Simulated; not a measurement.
## Single-point calculation, with input and output: Hf₁₅AlO₃₂ (part 1 of 2)

System: Hf₁₅AlO₃₂ (defect cell, 48 atoms in the cell).
Method: DFT PBE, scalar-relativistic, plane waves, PAW, spin-polarised.

The structure derives from an entry of the Crystallography Open Database. Figures and captions count atoms from 1; the log counts them from 0 in places.

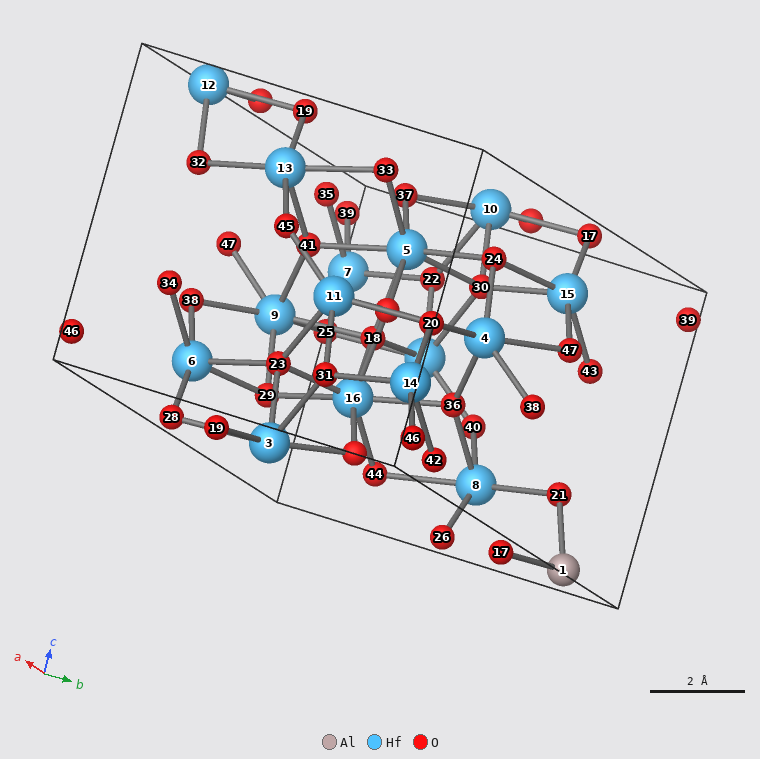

*The input geometry (ball-and-stick view of the cell of the calculation, seen at an oblique angle; atoms are numbered from 1 in the order of the input).*

### Input file
```yaml
crystal:
  lattice:
    - [4.259337, -5.1857, 5.213867]
    - [-4.259337, -5.1857, -5.213867]
    - [5.976663, 5.1857, -5.213867]
  atoms:
    - { symbol: Al, position: [0.1149320765, 0.904582961, 0.0397008432] }
    - { symbol: Hf, position: [0.1170359565, 0.3727371162, 0.5293821692] }
    - { symbol: Hf, position: [0.6171048363, 0.3734631505, 0.0357675652] }
    - { symbol: Hf, position: [0.6180527654, 0.8747032658, 0.5358602576] }
    - { symbol: Hf, position: [0.6032455933, 0.5886369, 0.7253222404] }
    - { symbol: Hf, position: [0.5797776649, 0.0771495296, 0.2114321517] }
    - { symbol: Hf, position: [0.0879353662, 0.0807184188, 0.7155272906] }
    - { symbol: Hf, position: [0.0917634639, 0.5889980997, 0.211637437] }
    - { symbol: Hf, position: [0.3810168921, 0.1238821445, 0.4627335878] }
    - { symbol: Hf, position: [0.3772192929, 0.6231767712, 0.9657746905] }
    - { symbol: Hf, position: [0.8816580763, 0.6244601813, 0.4641829693] }
    - { symbol: Hf, position: [0.8807216764, 0.1263059657, 0.9658159519] }
    - { symbol: Hf, position: [0.9157180022, 0.4208369018, 0.7864014982] }
    - { symbol: Hf, position: [0.9084810616, 0.9154989424, 0.2774554045] }
    - { symbol: Hf, position: [0.4054880748, 0.9137785849, 0.7845704147] }
    - { symbol: Hf, position: [0.409655029, 0.4170080011, 0.2868713424] }
    - { symbol: O, position: [0.3230861213, 0.871058283, 0.9897662521], spin: -0.02 }
    - { symbol: O, position: [0.3507227317, 0.3840527595, 0.489683107] }
    - { symbol: O, position: [0.841460745, 0.378808875, 0.9846837491] }
    - { symbol: O, position: [0.8429033197, 0.8804508038, 0.4825788824] }
    - { symbol: O, position: [0.1490013856, 0.8604844781, 0.2470810734], spin: -0.01 }
    - { symbol: O, position: [0.1485184474, 0.3561792729, 0.7581469527], spin: -0.01 }
    - { symbol: O, position: [0.6475108615, 0.3593122724, 0.2676402007] }
    - { symbol: O, position: [0.6489615769, 0.862472682, 0.7672590867] }
    - { symbol: O, position: [0.1523814906, 0.1110400957, 0.508729227] }
    - { symbol: O, position: [0.1563899963, 0.583203238, 0.0156913211], spin: -0.07 }
    - { symbol: O, position: [0.6574307151, 0.6193608171, 0.5191228109] }
    - { symbol: O, position: [0.6486324496, 0.1131751689, 0.0149961239] }
    - { symbol: O, position: [0.3455509567, 0.1382035533, 0.2294278279] }
    - { symbol: O, position: [0.3554378999, 0.6408435168, 0.7370091804] }
    - { symbol: O, position: [0.8553019287, 0.6417961272, 0.2345702028] }
    - { symbol: O, position: [0.8551865864, 0.140347911, 0.7360604387] }
    - { symbol: O, position: [0.8929084157, 0.6773752107, 0.8760655397], spin: -0.11 }
    - { symbol: O, position: [0.8661103439, 0.1600173925, 0.3576870211], spin: -0.01 }
    - { symbol: O, position: [0.3664497902, 0.1613560772, 0.8633141544], spin: -0.03 }
    - { symbol: O, position: [0.3690402038, 0.6632057704, 0.3649572782], spin: -0.01 }
    - { symbol: O, position: [0.5539835412, 0.5077091855, 0.8912957512], spin: -0.02 }
    - { symbol: O, position: [0.5534113896, 0.0103680484, 0.3922986022], spin: -0.01 }
    - { symbol: O, position: [0.0535757938, 0.0089601301, 0.8930204558], spin: -0.06 }
    - { symbol: O, position: [0.050580218, 0.5076636476, 0.3867937715], spin: -0.02 }
    - { symbol: O, position: [0.6355697538, 0.3422260641, 0.6422619731], spin: -0.01 }
    - { symbol: O, position: [0.6281700388, 0.8381183508, 0.1331963911], spin: -0.01 }
    - { symbol: O, position: [0.1300039691, 0.837544371, 0.6375546134], spin: -0.01 }
    - { symbol: O, position: [0.1311393397, 0.3364601578, 0.1433718507], spin: -0.06 }
    - { symbol: O, position: [0.9517955246, 0.4934030009, 0.6109108118], spin: -0.03 }
    - { symbol: O, position: [0.9526813089, 0.9946012066, 0.1090309751], spin: -0.04 }
    - { symbol: O, position: [0.4475969951, 0.9928743255, 0.6128720515], spin: -0.01 }
    - { symbol: O, position: [0.455350252, 0.4958957386, 0.1167259987], spin: -0.01 }
magnetization:
  spin_polarized: true
basis:
  ecutwfc: 420
  fft_grid_basis: typed
kpoints:
  mp_grid: { grid: [2, 2, 2] }
hamiltonian:
  xc: pbe
  pseudopotentials: { kind: paw }
scf:
  occupations: { method: gaussian, width: 0.05 }
  n_extra_bands: 18
output:
  forces: true
  stress: false
  eigenvalues: true
  bader: false
  write_density: false
  volumetric_format: npy
  populations: true
  band_densities:
    - { e_range: [-0.25, 0.25] }
    - { e_range: [-1.2, 0.0] }
    - { e_range: [0.0, 1.2] }
  dos:
    e_range: [-30, 8]
    de: 0.02
    method: { smearing: { sigma: 0.03, scheme: gaussian } }
    projected: { site_lists: { Al: [Al], Hf: [Hf], O: [O] } }
checkpoint:
  read: start.run
  write: ck
  compress: false
  write_wavefunctions: false
  write_every: 100000
```

Command:
```bash
dft run input.yaml --threads 4 --pin off --max-ram 10240MiB --backend cpu --events-out ev --progress --plain --runs-dir out
```

### What the program printed
```
Warning: the band count 311 (scf.n_extra_bands) hosts the net moment |M| = 0.5600 μB (N_el = 585) but caps the reachable moment at 2·n_bands − N_el = 37.0000 μB, below the 352 bands that the automatic rule leaves for it — a moment growing past the seed, or the majority channel's smearing tail, pins there with fewer empty majority states than that count leaves; raise or omit scf.n_extra_bands unless the cap is intended
Warning: checkpoint.read: spin seed differs: saved f01ed620af5c…, current cb0cf08ae8e1…; the loaded state replaces the seed-built initial guess (but the starting_ns of a DFT+U solve that opens without the state's occupation matrices), so the run may converge into the producing seed's basin, or, where the symmetry group that follows from this deck's starting moments and starting_ns does not hold the saved magnetisation, lose that magnetisation at its first build. Where atoms have moved since the state was saved, this difference can also decide whether moments are moved with them. A self-consistent run of this deck without the state starts from its starting moments and, under a DFT+U term, its starting_ns
scf.n_extra_bands = 18 over 293 filled bands (N_el = 585.0): the run solves 311 bands
Engine: dft, aarch64-unknown-linux-gnu
Pseudopotentials: kind: paw
Pseudopotential: Al, paw, valence charge 3, recommended cutoff 420 eV (normal), Al.paw
Pseudopotential: Hf, paw, valence charge 26, recommended cutoff 420 eV (normal), Hf.paw
Pseudopotential: O, paw, valence charge 6, recommended cutoff 420 eV (normal), O.paw
Functional definition: PBE
  parameter kappa = 0.804
  parameter beta = 0.06672455060314922
  exchange = pbe_x(kappa = kappa, mu = beta*pi^2/3)
  correlation = pbe_c(beta = beta)
Crystal: 48 atoms, lattice volume = 553.513 Å³
Basis set: ecut = 420 eV, 10821 PW (Γ), exchange–correlation on 120×120×128 points (8 copies of the dense FFT grid, shifted against one another)
Bands: 311, of which v1, the nominal top of the filled ones, is band 293 counted from 1 (292 counted from 0)
Symmetry: 1 space group operations
Space group: P1 (ITA 1), of the structure as read, at distance tolerance 8.2e-5 Å
Magnetic group: BNS 1.1 (UNI 1), of the structure as read, at distance tolerance 8.2e-5 Å
k-points: 8
Non-local potential: Al, projectors of the file, l = 0: 2, l = 1: 2, l = 2: 1
Non-local potential: Hf, projectors of the file, l = 0: 3, l = 1: 2, l = 2: 2, l = 3: 3
Non-local potential: O, projectors of the file, l = 0: 2, l = 1: 2, l = 2: 1
PAW form: soft (Blöchl's): semilocal exchange-correlation on the pseudo side does not see the compensation charge
PAW one-centre angular grid: Al, 110 points (default); XC on 64 Gauss nodes
PAW one-centre angular grid: Hf, 590 points (default); XC on 64 Gauss nodes
PAW one-centre angular grid: O, 110 points (default); XC on 64 Gauss nodes
Initial density: read from a saved state, or passed on in memory by an earlier SCF of this step, an earlier step, the calling program or the single point that the run made first
Stability of the state it starts from, as read at its close in the collinear treatment: not read negative (Ritz values of 1 − χ₀K, real part plus size of imaginary part, from 0.40 to 0.64, by its mixing steps under no symmetry); its run was given moments
Starting moments: Σ|m| = 0.56 μB on 20 of 48 sites; this step starts from the density that it was given
Initial wavefunctions: pseudopotential atomic-orbital guess
Functional: x = pbe(κ = 0.804, μ = 0.2195149727645171), c = pbe(β = 0.06672455060314922)
iter 1 solved again at ethr=3.31e-8 eV; its pass at ethr=3.10e-3 eV (dr2=1.93e-4 eV) is discarded
SCF iter   1: F=—  HF=-254597.989023 eV  |F-HF|=—  |Δ(HF+E_count)|=         —  Δρ=5.85e-7 (↑5.85e-7 ↓3.71e-7)  dr2=4.83e-9  dr2_m=2.16e-10  M=-0.614 μB ∫|m|=0.702 μB  β_m=0.30  ethr=3.31e-8  ⟨swp⟩=4.0  Hψ=33341  notcnv=0
eigensolver tolerance schedule: the retry pair's looser diagonalisation over-reported the residual by 40058.34 of it (diagonalisation noise at 0.75 of the residual, at the tolerance the schedule requests for it); recorded, not acted on — ethr = c·dr2/N_el stays at c = 1.0e-1
preconditioner: auto → Kerker (q_TF=auto, 2.754 Å⁻¹)  [metal: Δε(μ)=0.025 eV  Ē_g=16.392 eV  σ=0.050 eV  W_gap=0.27  n_scr=202 (ndim 8)  ℏωp=37.2 eV  f_vac=0.075  D(μ)=11.38/eV (n_scr^D=70)]
spin=Collinear: Kerker preconditioning applied to the charge; magnetization (m = ρ↑ − ρ↓) channel mixes plain (no charge-response kernel on spin).
SCF iter   2: F=—  HF=-254597.988324 eV  |F-HF|=—  |Δ(HF+E_count)|=   6.99e-4  Δρ=2.87e-7 (↑2.87e-7 ↓1.96e-7)  dr2=8.35e-10  dr2_m=1.42e-10  M=-0.614 μB ∫|m|=0.702 μB  β_m=0.32  ethr=1.00e-12  ⟨swp⟩=8.1  Hψ=20253  notcnv=0
SCF iter   3: F=-254597.988324 eV  HF=-254597.988324 eV  |F-HF|=1.16e-10  |Δ(HF+E_count)|=    0.00e0  Δρ=2.07e-7 (↑2.07e-7 ↓1.57e-7)  dr2=3.59e-10  dr2_m=1.19e-10  M=-0.614 μB ∫|m|=0.702 μB  ethr=1.00e-12  ⟨swp⟩=1.0  Hψ=10019  notcnv=0
SCF 1 converged in 3 iterations: F = -254597.988324 eV  dr2 = 3.59e-10
  greatest PAW one-centre occupation: 0.999 electrons in one spin orbital (limit 2), on the Hf atom at site 7 (counted from 0), in its partial waves of l = 0
NSCF: frozen V_eff on 8 k-points
SCF converged after 3 iterations
Magnetization: -0.6140 μB (292.1930 up, 292.8070 down)
Absolute magnetization: 0.7051 μB (∫|ρ↑−ρ↓|, with the PAW one-centre terms)
Spin contamination: 0.0108 ħ² per cell (⟨S²⟩ above its minimum at these occupations)
Per-site moments (μB) at R_I (Å): [(0.0007529182398185545, 0.7697454354753701), (0.0002599879517812319, 0.8443640146873882), (0.0005071203519600829, 0.8435171573977226), (0.00018344827259589804, 0.8387456535427451), (0.001116965326827379, 0.8371684135086862), (0.00019403544876460686, 0.8378603458269568), (0.0010432490150929683, 0.8438852461048879), (0.00115625951917724, 0.8550050072775871), (0.00025462095798248565, 0.8576723727598503), (0.0007008809291276376, 0.8450499859381169), (0.00040002796507742136, 0.841075681864895), (0.0016186598916156096, 0.8430816806321771), (0.0018278487160306063, 0.8399733401804601), (0.0004525735089316116, 0.836053222154871), (0.00048133452080715737, 0.8438320337647981), (0.0004996343848493987, 0.8441051262565545), (-0.015196096745478319, 0.8455860436751569), (-0.004610599872149081, 0.8799575213965399), (-0.004789692630908821, 0.8747579162259902), (-0.0018214489077462118, 0.8810505574604155), (-0.010460222021684232, 0.8451053282984086), (-0.007826389772070112, 0.8802827465412115), (-0.0039060044279085357, 0.8889307488507309), (-0.002435246159186378, 0.8823006798405314), (-0.003899762434082891, 0.8750850372150293), (-0.06988225734140385, 0.8520682852357863), (-0.0043628897344606815, 0.882879624764009), (-0.0026189273207393514, 0.8848907920564677), (-0.0036809891370283196, 0.8547002614907284), (-0.0017846490043269372, 0.8721794917056201), (-0.002044519667925942, 0.8771357666262913), (-0.0016251874438179038, 0.8886711808313077), (-0.11006603844345575, 0.8127329560590854), (-0.014655063538150593, 0.8443640146873882), (-0.02528159218475759, 0.8435171573977226), (-0.006912653058238979, 0.8387456535427451), (-0.020533143907850833, 0.8371684135086862), (-0.005908074482752587, 0.8378603458269568), (-0.06072887923709439, 0.7697454354753701), (-0.015758668338168025, 0.8469652648988193), (-0.012003725223827491, 0.8540086731227409), (-0.010339631899741741, 0.8450499859381169), (-0.012057702875368621, 0.841075681864895), (-0.06307450857248346, 0.8439510090812099), (-0.02631750582954893, 0.8399733401804601), (-0.036709949110292725, 0.8026553989740578), (-0.00977695219694671, 0.8455343642849802), (-0.012106558147976395, 0.8441051262565545)]
Free energy (F): -254597.988324 eV
Harris-Foulkes:  -254597.988324 eV  (|F-HF|=1.16e-10)
Internal energy: -254597.974105 eV  (E = F + TS)
E sigma→0 (E₀):  -254597.981214 eV
Entropy (-TS):   -0.014219 eV (-0.296 meV/atom)
Fermi energy:    13.429237 eV
--- Per-component energies (eV) ---
  E_band       = -215.952445
  E_kinetic    = 11958.747472
  E_local      = -96097.613123  (includes V_loc(G=0)·N_el)
  E_nonlocal   = -17098.350115
  E_hartree    = 43918.620296
  E_xc         = -6904.677401
  E_vxc        = -7039.963147  (∫ρ·V_xc dr)
  E_paw        = -109436.333157  (= ΣΔE_a)
  E_vpaw       = 20223.905326  (= ΣTr[D̂ρ^β])
  E_aug_tail   = 0.079387  (compensation charges beyond the density's cutoff)
  E_ewald      = -80938.447465
  E_smearing   = -0.014219  (= −TS)
  E_closure    = 0.000000  (closes the sum)
  Σ components = -254597.988324   (vs F -254597.988324, Δ=0.00e0)
--- Forces (eV/Å), atoms counted from 1 ---
  atom   1  Al     0.01414965    -0.01862523    -0.01608124
  atom   2  Hf    -0.00919428     0.00197423     0.00025234
  atom   3  Hf    -0.00512226     0.00453135    -0.00225164
  atom   4  Hf    -0.01443360    -0.00450770    -0.00279327
  atom   5  Hf    -0.01927567     0.02339382    -0.00901898
  atom   6  Hf     0.00549139     0.00071382    -0.00231352
  atom   7  Hf    -0.00242566    -0.01138602     0.01257746
  atom   8  Hf     0.01489586     0.01503616    -0.03147508
  atom   9  Hf     0.01610915    -0.00421629     0.00517411
  atom  10  Hf     0.01156351    -0.03609977     0.02888280
  atom  11  Hf     0.00375361    -0.00949427     0.00566521
  atom  12  Hf    -0.02719839     0.01549588    -0.00018567
  atom  13  Hf    -0.02093075     0.02123634     0.02918049
  atom  14  Hf    -0.00495046     0.00663021    -0.01150922
  atom  15  Hf     0.00205773    -0.00352587     0.00523133
  atom  16  Hf     0.01218264    -0.01565041     0.00297843
  atom  17  O     -0.00497792     0.01414603     0.00054492
  atom  18  O      0.00075114     0.00032772    -0.00126640
  atom  19  O      0.00137579    -0.00893714     0.00340067
  atom  20  O      0.00135673     0.00008573     0.00139981
  atom  21  O     -0.00613091     0.00075236     0.01037186
  atom  22  O      0.00437393     0.00580976    -0.00893875
  atom  23  O     -0.00163188     0.00340922    -0.00144826
  atom  24  O      0.00259311    -0.00480532     0.00262439
  atom  25  O      0.00094280    -0.00104468    -0.00286764
  atom  26  O      0.00376640     0.01066915    -0.01250691
  atom  27  O      0.00333120     0.00103608    -0.00251729
  atom  28  O      0.00114124    -0.00230305     0.00228640
  atom  29  O     -0.00276522    -0.00244722    -0.00325667
  atom  30  O      0.00142312    -0.00117243     0.00042191
  atom  31  O      0.00171773    -0.00271033     0.00370338
  atom  32  O      0.00399766    -0.00178934    -0.00408033
  atom  33  O      0.01970206    -0.01682253     0.00006630
  atom  34  O      0.00699388    -0.00005702     0.00187137
  atom  35  O      0.00038694     0.00411572    -0.00243707
  atom  36  O     -0.00428010     0.00475418     0.00126024
  atom  37  O     -0.00236021    -0.00523827     0.00070306
  atom  38  O     -0.00449862     0.00527775    -0.00323767
  atom  39  O      0.01098930     0.01971750    -0.00120881
  atom  40  O     -0.00346609    -0.00118506     0.00367895
  atom  41  O      0.00388608    -0.00044350    -0.00211787
  atom  42  O      0.00075401     0.00077939     0.00105659
  atom  43  O     -0.00350874     0.00077477    -0.00608550
  atom  44  O     -0.01232952    -0.00460479     0.00056915
```

The run behind this (48 atoms in its input, 3 SCF iterations) took 11 min on 4 threads of Arm Neoverse N1, with a peak memory of 5.1 GiB. The machine was shared, and the program was a development build.
